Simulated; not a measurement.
# Magnetic state of CuF2 from several starts, part 2 of 3

A self-consistent run ends on one state, which hangs on the start. Several orders of CuF2 are therefore started and their energies compared.

Plane-wave spin-polarised DFT; first run at PBEsol with U = 6 eV on Cu d; each input names its own settings.

So far, largest site moment (μB): step 2 (run 1 (ferro ++)) 0.788; step 3 (run 2 (antiferro q=(0,1/2,1/2) +−+−)) 0.778.

## (4) Start 3: antiferro q=(0,1/2,0) +−+−

Level of this step: PBEsol with U = 6 eV on Cu d; plane-wave spin-polarised DFT, collinear, default PAW files, self-consistent single point.

A self-consistent run from these starting moments shows which magnetic state they lead to.

To compare like with like, the orbital state of the lowest run so far is carried over.

This order needs a doubled cell of 12 atoms.

This run holds the same structure in another cell (c 7.012 → 5.343 Å, α 49.6 → 90.0°, β 113.4 → 121.4°).

input.yaml

```yaml
crystal:
  lattice:
    - [3.32, 0.0, 0.0]
    - [0.0, 9.08, 0.0]
    - [-2.7868682953, 0.0, 4.5589330534]
  atoms:
    - { symbol: Cu, position: [0.0, 0.0, 0.0], spin: 1.0 }
    - { symbol: Cu, position: [0.0, 0.5, 0.0], spin: -1.0 }
    - { symbol: Cu, position: [0.0, 0.25, 0.5], spin: 1.0 }
    - { symbol: Cu, position: [0.0, 0.75, 0.5], spin: -1.0 }
    - { symbol: F, position: [0.256, 0.15, 0.3] }
    - { symbol: F, position: [0.256, 0.65, 0.3] }
    - { symbol: F, position: [0.744, 0.4, 0.2] }
    - { symbol: F, position: [0.744, 0.9, 0.2] }
    - { symbol: F, position: [0.744, 0.35, 0.7] }
    - { symbol: F, position: [0.744, 0.85, 0.7] }
    - { symbol: F, position: [0.256, 0.1, 0.8] }
    - { symbol: F, position: [0.256, 0.6, 0.8] }
magnetization:
  spin_polarized: true
kpoints:
  mp_grid: { grid: [8, 3, 6] }
hamiltonian:
  xc: pbesol
  hubbard:
    occupation_matrices:
      a0_more:
        matrix:
          - [0.9961, 0.0, 0.001, 0.0005, 0.0007]
          - [0.0, 0.9938, 0.0003, -0.0009, -0.003]
          - [0.001, 0.0003, 0.994, -0.0018, 0.0004]
          - [0.0005, -0.0009, -0.0018, 0.9954, -0.0004]
          - [0.0007, -0.003, 0.0004, -0.0004, 0.9937]
      a0_less:
        matrix:
          - [0.9572, 0.0621, 0.1262, 0.0681, 0.0678]
          - [0.0621, 0.897, -0.1953, -0.1071, -0.1081]
          - [0.1262, -0.1953, 0.6005, -0.2157, -0.2111]
          - [0.0681, -0.1071, -0.2157, 0.8805, -0.1153]
          - [0.0678, -0.1081, -0.2111, -0.1153, 0.8794]
      a1_more:
        matrix:
          - [0.9962, 0.0, -0.0012, 0.0001, -0.0004]
          - [0.0, 0.9939, 0.0003, -0.0008, 0.0022]
          - [-0.0012, 0.0003, 0.9931, 0.002, 0.0008]
          - [0.0001, -0.0008, 0.002, 0.9962, -0.0001]
          - [-0.0004, 0.0022, 0.0008, -0.0001, 0.9941]
      a1_less:
        matrix:
          - [0.9586, 0.0611, -0.1259, 0.0659, -0.063]
          - [0.0611, 0.8952, 0.2003, -0.1059, 0.104]
          - [-0.1259, 0.2003, 0.5841, 0.2162, -0.2038]
          - [0.0659, -0.1059, 0.2162, 0.8838, 0.1073]
          - [-0.063, 0.104, -0.2038, 0.1073, 0.8914]
    sites:
      - { site: 0, l: d, u_eff: 6.0, starting_ns: [{ spin: up, occupation_matrix: a0_more }, { spin: down, occupation_matrix: a0_less }] }
      - { site: 1, l: d, u_eff: 6.0, starting_ns: [{ spin: up, occupation_matrix: a0_less }, { spin: down, occupation_matrix: a0_more }] }
      - { site: 2, l: d, u_eff: 6.0, starting_ns: [{ spin: up, occupation_matrix: a1_more }, { spin: down, occupation_matrix: a1_less }] }
      - { site: 3, l: d, u_eff: 6.0, starting_ns: [{ spin: up, occupation_matrix: a1_less }, { spin: down, occupation_matrix: a1_more }] }
scf:
  occupations: { method: fermi_dirac, width: 0.02 }
  lower_state_search: "off"
checkpoint:
  write: ground.run
  compress: false
  write_wavefunctions: false
  write_every: 100000
```

Command:

```bash
$ dft run input.yaml --threads 4 --pin off --max-ram 15360MiB --backend cpu --events-out ev --progress --plain --runs-dir out
```

Numbers of over 12 decimals in the logs are rounded to 6 here.

The program printed:

```text
Warning: crystal.symmetry: narrowed to the stabiliser of the occupation matrices — unitary ops 2 → 1, anti-unitary 2 → 1; lowered by the specified shells (site 0, l: d), (site 1, l: d), (site 2, l: d), (site 3, l: d); largest admitted image defect 4.4e-16, smallest excluded 1.6e-2 — at a splitting's scale: the group the occupation matrices' own texture admits
[...]
Free energy (F): -32750.607635 eV
[...]
Internal energy: -32750.607635 eV  (E = F + TS)
E sigma→0 (E₀):  -32750.607635 eV
Fermi energy:    5.817350 eV
[...]
--- Specified on-site occupations, and those of the state reported ---
  electrons in the specified blocks: 36.7484 specified, 36.7510 found
[...]
Occupation matrices written to <dir>
[key lines of the parts left out:]
SCF converged after 16 iterations
Magnetization: 0.0000 μB (66.0000 up, 66.0000 down)
```

Elapsed: 33 s, on 4 threads of Arm Neoverse V2, shared host; peak memory 1.3 GiB.

Site moment by atom:

```
atom  site moment (μB)
 Cu1             0.776
 Cu2            -0.776
 Cu3             0.776
 Cu4            -0.776
  F5             0.088
  F6            -0.088
  F7            -0.002
  F8             0.002
  F9             0.002
 F10            -0.002
 F11             0.088
 F12            -0.088
```

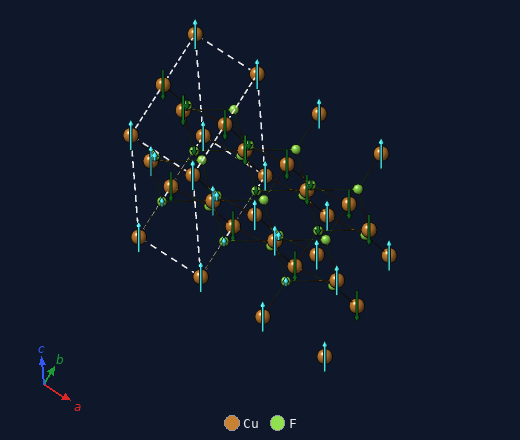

Site moment as arrows, the longest 0.776 μB. Up and down stand for the sign. Arrows give size and sign along the axis of quantisation, drawn up and down the page. Each arrow also spans its atom, so small moments look longer than they are. The two directions have two colours. Bonds to atoms that aren't drawn are left out. 3×1×1 cells are drawn. Some periodic images of atoms are drawn too.

The run ends antiferromagnetic, with moments up to 0.776 μB, 4.66 meV an atom below the first run in free energy.

## (5) Start 4: antiferro +−

To compare like with like, the orbital state of the lowest run so far is carried over.

input.yaml

```yaml
crystal:
  lattice:
    - [3.32, 0.0, 0.0]
    - [0.0, 4.54, 0.0]
    - [-2.7868682953, 0.0, 4.5589330534]
  atoms:
    - { symbol: Cu, position: [0.0, 0.0, 0.0], spin: 1.0 }
    - { symbol: Cu, position: [0.0, 0.5, 0.5], spin: -1.0 }
    - { symbol: F, position: [0.256, 0.3, 0.3] }
    - { symbol: F, position: [0.744, 0.8, 0.2] }
    - { symbol: F, position: [0.744, 0.7, 0.7] }
    - { symbol: F, position: [0.256, 0.2, 0.8] }
magnetization:
  spin_polarized: true
kpoints:
  mp_grid: { grid: [8, 6, 6] }
hamiltonian:
  xc: pbesol
  hubbard:
    occupation_matrices:
      a0_more:
        matrix:
          - [0.9961, 0.0, 0.0012, 0.0003, 0.0005]
          - [0.0, 0.9938, 0.0, -0.0009, -0.0026]
          - [0.0012, 0.0, 0.9935, -0.0019, 0.0006]
          - [0.0003, -0.0009, -0.0019, 0.9958, -0.0001]
          - [0.0005, -0.0026, 0.0006, -0.0001, 0.9939]
      a0_less:
        matrix:
          - [0.9577, 0.0616, 0.1264, 0.0672, 0.0654]
          - [0.0616, 0.8967, -0.1972, -0.1063, -0.1055]
          - [0.1264, -0.1972, 0.5922, -0.2163, -0.207]
          - [0.0672, -0.1063, -0.2163, 0.882, -0.1111]
          - [0.0654, -0.1055, -0.207, -0.1111, 0.8861]
      a1_more:
        matrix:
          - [0.9961, 0.0, -0.0012, 0.0003, -0.0005]
          - [0.0, 0.9938, 0.0, -0.0009, 0.0026]
          - [-0.0012, 0.0, 0.9935, 0.0019, 0.0006]
          - [0.0003, -0.0009, 0.0019, 0.9958, 0.0001]
          - [-0.0005, 0.0026, 0.0006, 0.0001, 0.9939]
      a1_less:
        matrix:
          - [0.9577, 0.0615, -0.1263, 0.0672, -0.0654]
          - [0.0615, 0.8967, 0.1972, -0.1063, 0.1055]
          - [-0.1263, 0.1972, 0.5922, 0.2163, -0.2069]
          - [0.0672, -0.1063, 0.2163, 0.8819, 0.1111]
          - [-0.0654, 0.1055, -0.2069, 0.1111, 0.8861]
    sites:
      - { site: 0, l: d, u_eff: 6.0, starting_ns: [{ spin: up, occupation_matrix: a0_more }, { spin: down, occupation_matrix: a0_less }] }
      - { site: 1, l: d, u_eff: 6.0, starting_ns: [{ spin: up, occupation_matrix: a1_less }, { spin: down, occupation_matrix: a1_more }] }
scf:
  occupations: { method: fermi_dirac, width: 0.02 }
  lower_state_search: "off"
checkpoint:
  write: ground.run
  compress: false
  write_wavefunctions: false
  write_every: 100000
```

The program printed:

```text
[...]
Crystal: 6 atoms, lattice volume = 68.716 Å³
Basis set: ecut = 420 eV, 1353 PW (Γ)
Bands: 41, of which v1, the nominal top of the filled ones, is band 33 counted from 1 (32 counted from 0)
Symmetry: 2 space group operations
[...]
k-points: 148 of 288
[...]
Starting moments: Σ|m| = 2 μB on 2 of 6 sites
[...]
Free energy (F): -16375.323654 eV
[...]
Internal energy: -16375.323654 eV  (E = F + TS)
E sigma→0 (E₀):  -16375.323654 eV
Fermi energy:    5.894570 eV
[...]
--- Specified on-site occupations, and those of the state reported ---
  electrons in the specified blocks: 18.3755 specified, 18.3804 found
[...]
Occupation matrices written to <dir>
[key lines of the parts left out:]
SCF converged after 14 iterations
Magnetization: 0.0000 μB (33.0000 up, 33.0000 down)
```

It took 13 s on 4 threads; peak memory 0.89 GiB; 51 s of CPU time.

The run ends antiferromagnetic, with moments up to 0.768 μB, 7.97 meV an atom below the first run in free energy.

## (6) Start 5: antiferro q=(1/2,1/2,1/2) +−+−

The shells start from the occupation matrices of the lowest run so far, in the hope that the orders share one orbital state.

The cell is doubled to 12 atoms to hold this order.

input.yaml

```yaml
crystal:
  lattice:
    - [6.64, 0.0, 0.0]
    - [3.32, 4.54, 0.0]
    - [0.5331317047, 0.0, 4.5589330534]
  atoms:
    - { symbol: Cu, position: [0.0, 0.0, 0.0], spin: 1.0 }
    - { symbol: Cu, position: [0.5, 0.0, 0.0], spin: -1.0 }
    - { symbol: Cu, position: [0.5, 0.5, 0.5], spin: 1.0 }
    - { symbol: Cu, position: [0.0, 0.5, 0.5], spin: -1.0 }
    - { symbol: F, position: [0.828, 0.3, 0.3] }
    - { symbol: F, position: [0.328, 0.3, 0.3] }
    - { symbol: F, position: [0.872, 0.8, 0.2] }
    - { symbol: F, position: [0.372, 0.8, 0.2] }
    - { symbol: F, position: [0.672, 0.7, 0.7] }
    - { symbol: F, position: [0.172, 0.7, 0.7] }
    - { symbol: F, position: [0.628, 0.2, 0.8] }
    - { symbol: F, position: [0.128, 0.2, 0.8] }
magnetization:
  spin_polarized: true
kpoints:
  mp_grid: { grid: [4, 5, 5] }
hamiltonian:
  xc: pbesol
  hubbard:
    occupation_matrices:
      a0_more:
        matrix:
          - [0.9959, 0.0002, 0.0014, 0.0007, 0.0006]
          - [0.0002, 0.9933, -0.0003, -0.0012, -0.0028]
          - [0.0014, -0.0003, 0.9931, -0.0022, 0.0008]
          - [0.0007, -0.0012, -0.0022, 0.9952, -0.0002]
          - [0.0006, -0.0028, 0.0008, -0.0002, 0.9936]
      a0_less:
        matrix:
          - [0.957, 0.0631, 0.1268, 0.0686, 0.065]
          - [0.0631, 0.8941, -0.1988, -0.1091, -0.1051]
          - [0.1268, -0.1988, 0.5979, -0.2174, -0.2023]
          - [0.0686, -0.1091, -0.2174, 0.8795, -0.1106]
          - [0.065, -0.1051, -0.2023, -0.1106, 0.8903]
      a1_more:
        matrix:
          - [0.9959, 0.0002, -0.0014, 0.0007, -0.0006]
          - [0.0002, 0.9933, 0.0003, -0.0012, 0.0028]
          - [-0.0014, 0.0003, 0.9931, 0.0022, 0.0008]
          - [0.0007, -0.0012, 0.0022, 0.9952, 0.0002]
          - [-0.0006, 0.0028, 0.0008, 0.0002, 0.9936]
      a1_less:
        matrix:
          - [0.957, 0.0631, -0.1268, 0.0686, -0.065]
          - [0.0631, 0.8941, 0.1988, -0.1091, 0.1051]
          - [-0.1268, 0.1988, 0.5979, 0.2174, -0.2023]
          - [0.0686, -0.1091, 0.2174, 0.8795, 0.1106]
          - [-0.065, 0.1051, -0.2023, 0.1106, 0.8903]
    sites:
      - { site: 0, l: d, u_eff: 6.0, starting_ns: [{ spin: up, occupation_matrix: a0_more }, { spin: down, occupation_matrix: a0_less }] }
      - { site: 1, l: d, u_eff: 6.0, starting_ns: [{ spin: up, occupation_matrix: a0_less }, { spin: down, occupation_matrix: a0_more }] }
      - { site: 2, l: d, u_eff: 6.0, starting_ns: [{ spin: up, occupation_matrix: a1_more }, { spin: down, occupation_matrix: a1_less }] }
      - { site: 3, l: d, u_eff: 6.0, starting_ns: [{ spin: up, occupation_matrix: a1_less }, { spin: down, occupation_matrix: a1_more }] }
scf:
  occupations: { method: fermi_dirac, width: 0.02 }
  lower_state_search: "off"
checkpoint:
  write: ground.run
  compress: false
  write_wavefunctions: false
  write_every: 100000
```

The program printed:

```text
[...]
Crystal: 12 atoms, lattice volume = 137.432 Å³
Basis set: ecut = 420 eV, 2697 PW (Γ)
Bands: 82, of which v1, the nominal top of the filled ones, is band 66 counted from 1 (65 counted from 0)
Symmetry: 2 space group operations
[...]
k-points: 51 of 100
[...]
Starting moments: Σ|m| = 4 μB on 4 of 12 sites
[...]
Free energy (F): -32750.605513 eV
[...]
Internal energy: -32750.605513 eV  (E = F + TS)
E sigma→0 (E₀):  -32750.605513 eV
Fermi energy:    5.835922 eV
[...]
--- Specified on-site occupations, and those of the state reported ---
  electrons in the specified blocks: 36.7596 specified, 36.7493 found
[...]
Occupation matrices written to <dir>
[key lines of the parts left out:]
SCF converged after 16 iterations
Magnetization: 0.0000 μB (66.0000 up, 66.0000 down)
```

It took 24 s on 4 threads; peak memory 1.2 GiB.

The run ends antiferromagnetic, with moments up to 0.777 μB, 4.48 meV an atom below the first run in free energy.

## (7) Order 6, typed as antiferro q=(1/2,0,0) +−−+

To compare like with like, the orbital state of the lowest run so far is carried over.

This order needs a doubled cell of 12 atoms.

This run holds the same structure in another cell (b 5.624 → 4.540 Å, c 4.590 → 5.343 Å, α 86.1 → 90.0°, β 83.3 → 121.4°, γ 53.8 → 90.0°).

Edit input.yaml of step 6 so:

```diff
@@ -3,4 +3,4 @@
     - [6.64, 0.0, 0.0]
-    - [3.32, 4.54, 0.0]
-    - [0.5331317047, 0.0, 4.5589330534]
+    - [0.0, 4.54, 0.0]
+    - [-2.7868682953, 0.0, 4.5589330534]
   atoms:
@@ -8,12 +8,12 @@
     - { symbol: Cu, position: [0.5, 0.0, 0.0], spin: -1.0 }
+    - { symbol: Cu, position: [0.0, 0.5, 0.5], spin: -1.0 }
     - { symbol: Cu, position: [0.5, 0.5, 0.5], spin: 1.0 }
-    - { symbol: Cu, position: [0.0, 0.5, 0.5], spin: -1.0 }
-    - { symbol: F, position: [0.828, 0.3, 0.3] }
-    - { symbol: F, position: [0.328, 0.3, 0.3] }
+    - { symbol: F, position: [0.128, 0.3, 0.3] }
+    - { symbol: F, position: [0.628, 0.3, 0.3] }
+    - { symbol: F, position: [0.372, 0.8, 0.2] }
     - { symbol: F, position: [0.872, 0.8, 0.2] }
-    - { symbol: F, position: [0.372, 0.8, 0.2] }
-    - { symbol: F, position: [0.672, 0.7, 0.7] }
-    - { symbol: F, position: [0.172, 0.7, 0.7] }
+    - { symbol: F, position: [0.372, 0.7, 0.7] }
+    - { symbol: F, position: [0.872, 0.7, 0.7] }
+    - { symbol: F, position: [0.128, 0.2, 0.8] }
     - { symbol: F, position: [0.628, 0.2, 0.8] }
-    - { symbol: F, position: [0.128, 0.2, 0.8] }
 magnetization:
@@ -21,3 +21,3 @@
 kpoints:
-  mp_grid: { grid: [4, 5, 5] }
+  mp_grid: { grid: [4, 6, 6] }
 hamiltonian:
@@ -57,4 +57,4 @@
       - { site: 1, l: d, u_eff: 6.0, starting_ns: [{ spin: up, occupation_matrix: a0_less }, { spin: down, occupation_matrix: a0_more }] }
-      - { site: 2, l: d, u_eff: 6.0, starting_ns: [{ spin: up, occupation_matrix: a1_more }, { spin: down, occupation_matrix: a1_less }] }
-      - { site: 3, l: d, u_eff: 6.0, starting_ns: [{ spin: up, occupation_matrix: a1_less }, { spin: down, occupation_matrix: a1_more }] }
+      - { site: 2, l: d, u_eff: 6.0, starting_ns: [{ spin: up, occupation_matrix: a1_less }, { spin: down, occupation_matrix: a1_more }] }
+      - { site: 3, l: d, u_eff: 6.0, starting_ns: [{ spin: up, occupation_matrix: a1_more }, { spin: down, occupation_matrix: a1_less }] }
 scf:
```

The program printed:

```text
[...]
Crystal: 12 atoms, lattice volume = 137.432 Å³
Basis set: ecut = 420 eV, 2697 PW (Γ)
Bands: 82, of which v1, the nominal top of the filled ones, is band 66 counted from 1 (65 counted from 0)
Symmetry: 4 space group operations
[...]
k-points: 56 of 144
[...]
Starting moments: Σ|m| = 4 μB on 4 of 12 sites
[...]
Free energy (F): -32750.657112 eV
[...]
Internal energy: -32750.657112 eV  (E = F + TS)
E sigma→0 (E₀):  -32750.657112 eV
Fermi energy:    5.886362 eV
[...]
--- Specified on-site occupations, and those of the state reported ---
  electrons in the specified blocks: 36.7596 specified, 36.7656 found
[...]
Occupation matrices written to <dir>
[key lines of the parts left out:]
SCF converged after 14 iterations
Magnetization: 0.0000 μB (66.0000 up, 66.0000 down)
```

Wall time 22 s (4 threads); peak memory 1.3 GiB; 87 s of CPU time.

The run ends antiferromagnetic, with moments up to 0.767 μB, 8.78 meV an atom below the first run in free energy.

## (8) Run 7 (antiferro +−)

An open shell under U can end in several orbital states, so this order is run again from the occupation matrices of the lowest run so far.

input.yaml

```yaml
crystal:
  lattice:
    - [3.32, 0.0, 0.0]
    - [0.0, 4.54, 0.0]
    - [-2.7868682953, 0.0, 4.5589330534]
  atoms:
    - { symbol: Cu, position: [0.0, 0.0, 0.0], spin: 1.0 }
    - { symbol: Cu, position: [0.0, 0.5, 0.5], spin: -1.0 }
    - { symbol: F, position: [0.256, 0.3, 0.3] }
    - { symbol: F, position: [0.744, 0.8, 0.2] }
    - { symbol: F, position: [0.744, 0.7, 0.7] }
    - { symbol: F, position: [0.256, 0.2, 0.8] }
magnetization:
  spin_polarized: true
kpoints:
  mp_grid: { grid: [8, 6, 6] }
hamiltonian:
  xc: pbesol
  hubbard:
    occupation_matrices:
      a0_more:
        matrix:
          - [0.996, 0.0003, 0.0014, 0.0006, 0.0007]
          - [0.0003, 0.9935, -0.0003, -0.0014, -0.0027]
          - [0.0014, -0.0003, 0.9929, -0.0022, 0.0008]
          - [0.0006, -0.0014, -0.0022, 0.9954, -0.0004]
          - [0.0007, -0.0027, 0.0008, -0.0004, 0.9937]
      a0_less:
        matrix:
          - [0.957, 0.0628, 0.1267, 0.0687, 0.0649]
          - [0.0628, 0.8946, -0.198, -0.1086, -0.105]
          - [0.1267, -0.198, 0.599, -0.2172, -0.2022]
          - [0.0687, -0.1086, -0.2172, 0.8794, -0.1104]
          - [0.0649, -0.105, -0.2022, -0.1104, 0.8901]
      a1_more:
        matrix:
          - [0.996, 0.0003, -0.0014, 0.0006, -0.0007]
          - [0.0003, 0.9935, 0.0003, -0.0014, 0.0027]
          - [-0.0014, 0.0003, 0.9929, 0.0022, 0.0008]
          - [0.0006, -0.0014, 0.0022, 0.9954, 0.0004]
          - [-0.0007, 0.0027, 0.0008, 0.0004, 0.9937]
      a1_less:
        matrix:
          - [0.957, 0.0628, -0.1267, 0.0687, -0.0649]
          - [0.0628, 0.8946, 0.198, -0.1086, 0.105]
          - [-0.1267, 0.198, 0.599, 0.2172, -0.2022]
          - [0.0687, -0.1086, 0.2172, 0.8794, 0.1104]
          - [-0.0649, 0.105, -0.2022, 0.1104, 0.8901]
    sites:
      - { site: 0, l: d, u_eff: 6.0, starting_ns: [{ spin: up, occupation_matrix: a0_more }, { spin: down, occupation_matrix: a0_less }] }
      - { site: 1, l: d, u_eff: 6.0, starting_ns: [{ spin: up, occupation_matrix: a1_less }, { spin: down, occupation_matrix: a1_more }] }
scf:
  occupations: { method: fermi_dirac, width: 0.02 }
  lower_state_search: "off"
checkpoint:
  write: ground.run
  compress: false
  write_wavefunctions: false
  write_every: 100000
```

The program printed:

```text
[...]
Crystal: 6 atoms, lattice volume = 68.716 Å³
Basis set: ecut = 420 eV, 1353 PW (Γ)
Bands: 41, of which v1, the nominal top of the filled ones, is band 33 counted from 1 (32 counted from 0)
Symmetry: 2 space group operations
[...]
k-points: 148 of 288
[...]
Starting moments: Σ|m| = 2 μB on 2 of 6 sites
[...]
Free energy (F): -16375.323655 eV
[...]
Internal energy: -16375.323655 eV  (E = F + TS)
E sigma→0 (E₀):  -16375.323655 eV
Fermi energy:    5.894365 eV
[...]
--- Specified on-site occupations, and those of the state reported ---
  electrons in the specified blocks: 18.3832 specified, 18.3804 found
[...]
Occupation matrices written to <dir>
[key lines of the parts left out:]
SCF converged after 14 iterations
Magnetization: 0.0000 μB (33.0000 up, 33.0000 down)
```

Run time: 13 s. Hardware: 4 threads; peak memory 0.89 GiB.

The run ends antiferromagnetic, with moments up to 0.768 μB, 7.97 meV an atom below the first run in free energy.

It ends on the same state as the earlier run of this order.

[end of part 2 of 3]

[Logs and program files are shortened in this print: banners, set-up blocks, solver, clock and traceback lines can be left out without a mark of their own.]

[Logs are printed without paths, hosts, clocks, repeated set-up lines and the standing remarks that a program may print on its own settings, such as how far it seeks lower states.]

[Hosts, paths, dates, database ids (printed as entryN), source tags and the programs' standing remarks are cut or masked in the printed files.]

[Where a cell is said to come from a database of computed structures, the database is the Materials Project.]
